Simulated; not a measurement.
# Free energy of NaCl against volume

NaCl (space group Fm3̄m, No. 225). Phonons at six volumes (PBEsol) give the vibrational free energy that is added to the static energy. Triangles mark the minima; the curves are shifted so that they don't overlap.

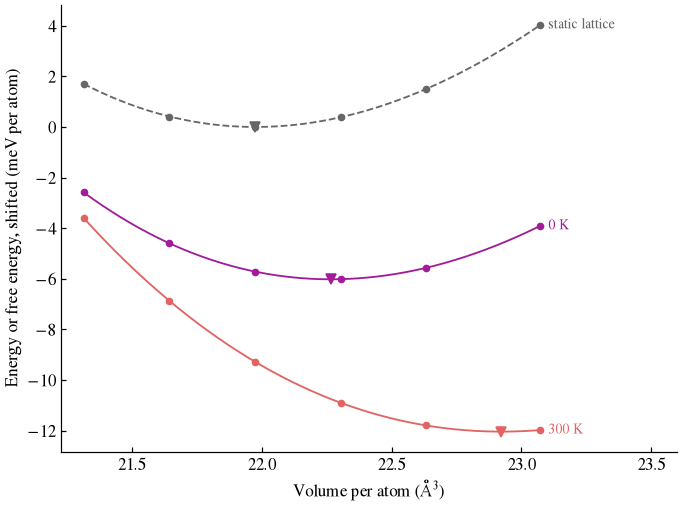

Zero-point vibrations alone move the best volume from 21.98 to 22.27 Å³ per atom, by 1.32 %. At 300 K the minimum lies at 22.92 Å³, 2.9 % above that at 0 K. Where phonons soften on expansion, a larger volume gains entropy, and with temperature that outweighs the elastic cost.

Values given without a source come from calculations.

The run (DFPT phonons, PBEsol, NaCl, 2 atoms, k-mesh 8×8×8, cutoff 420 eV, q-mesh 4×4×4) took 70 s on 4 threads of Arm Neoverse V1, shared host.
